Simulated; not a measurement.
Li3Sb

Input file:

```
crystal:
  lattice:
    - [0.0, 3.2737522263, 3.2737522263]
    - [3.2737522263, 0.0, 3.2737522263]
    - [3.2737522263, 3.2737522263, 0.0]
  atoms:
    - { symbol: Li, position: [0.4887757027, 0.5112242973, 0.4887757027] }
    - { symbol: Li, position: [0.2654257245, 0.2345742755, 0.2654257245] }
    - { symbol: Li, position: [0.7654257245, 0.7345742755, 0.7654257245] }
    - { symbol: Sb, position: [-0.0011186961, 0.0011186961, -0.0011186961] }
basis:
  ecutwfc: 520.0
kpoints:
  mp_grid: { grid: [8, 8, 8] }
hamiltonian:
  xc: pbe
  pseudopotentials: { kind: paw }
scf:
  occupations: { method: gaussian, width: 0.05 }
output:
  forces: true
  stress: true
  eigenvalues: true
  write_density: true
  write_potential: true
  elf: true
  volumetric_format: npy
```

Launched as:

```sh
dft run input.yaml --threads 1 --pin off --max-ram 2048MiB --backend cpu --events-out ev --progress --plain --runs-dir out
```

Below, planes, directions and counts refer to the conventional cell (a = 4.63 Å, b = 4.63 Å, c = 6.55 Å, α = 90.00°, β = 90.00°, γ = 90.00°).

Space group I4mm; changed on purpose from its base cell (mode 11 frozen in at -0.101 Å, equal normal strain along x, y and z +0.0000); not relaxed (largest force 0.4 eV/Å).

Method: DFT PBE, scalar-relativistic, plane waves, PAW.

In a PAW calculation such maps are meaningful between the atoms, not at the nuclei.

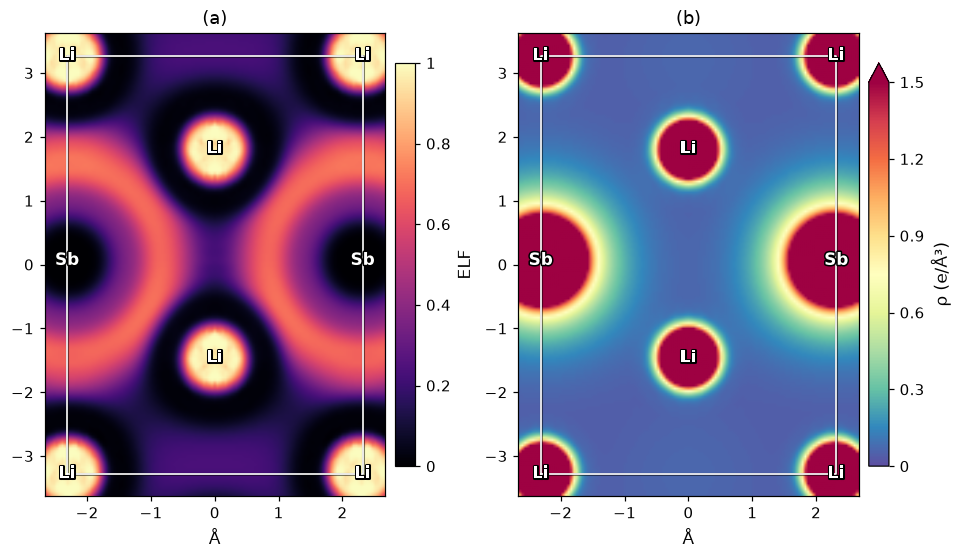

Figure 1. (a) electron localisation function; (b) valence pseudo-density on the (100) plane of the conventional cell.

### Read the bonding off the picture.

- The section cuts through Li and Sb sites.
- Li–Sb (2.77 Å): ρ at the midpoint is about 0.23 e/Å³; the ELF peaks at about 0.70 in the valence shell of Sb, 1.5 Å from its nucleus, and is about 0.70 at the midpoint.
- Li–Sb (2.90 Å): ρ is about 0.2 e/Å³ halfway; the ELF peaks at about 0.70 in the valence shell of Sb, 1.5 Å from its nucleus, and is about 0.70 at the midpoint.
- Li–Sb (3.21 Å): ρ at the midpoint is about 0.15 e/Å³; the ELF peaks at about 0.70 in the valence shell of Sb, 1.6 Å from its nucleus, and is about 0.70 at the midpoint.
- Between the atoms the lowest density in this plane is 0.04 e/Å³.
- The features right at Li lie inside the PAW spheres, where the map follows smoothed inner orbitals and isn't to be read closely.

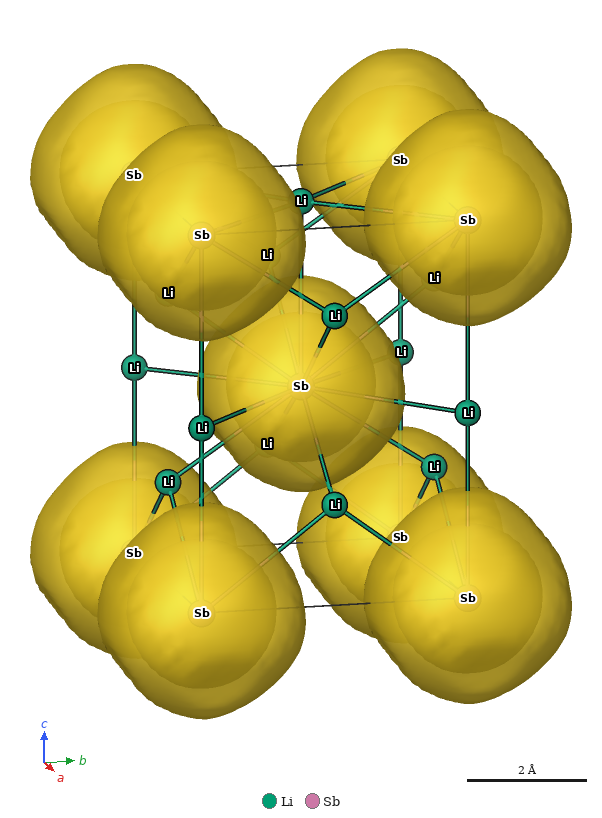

Figure 2. Isosurface of the electron localisation function at 0.6 (yellow), seen slightly off an axis. Core shells and regions of very low density are left out. Sticks mark near contacts.

### Describe the localisation domains.

The surface consists of two regions wrapped around Sb (the valence shell of each), counted in one cell of 8 atoms. Any copies at cell faces, edges or corners count once.

### Does the calculation make it a metal, or give it a gap?

It is gapped, with a Kohn–Sham gap of 0.71 eV on the k-point mesh (the band edges may lie off the mesh, which would make the gap smaller).

Run time: the PBE single point behind this (4 atoms in its input) needed 20 s of wall time on one thread of Arm Neoverse N1, with a peak memory of 0.36 GiB. The host was shared with other jobs. The program was a development build.
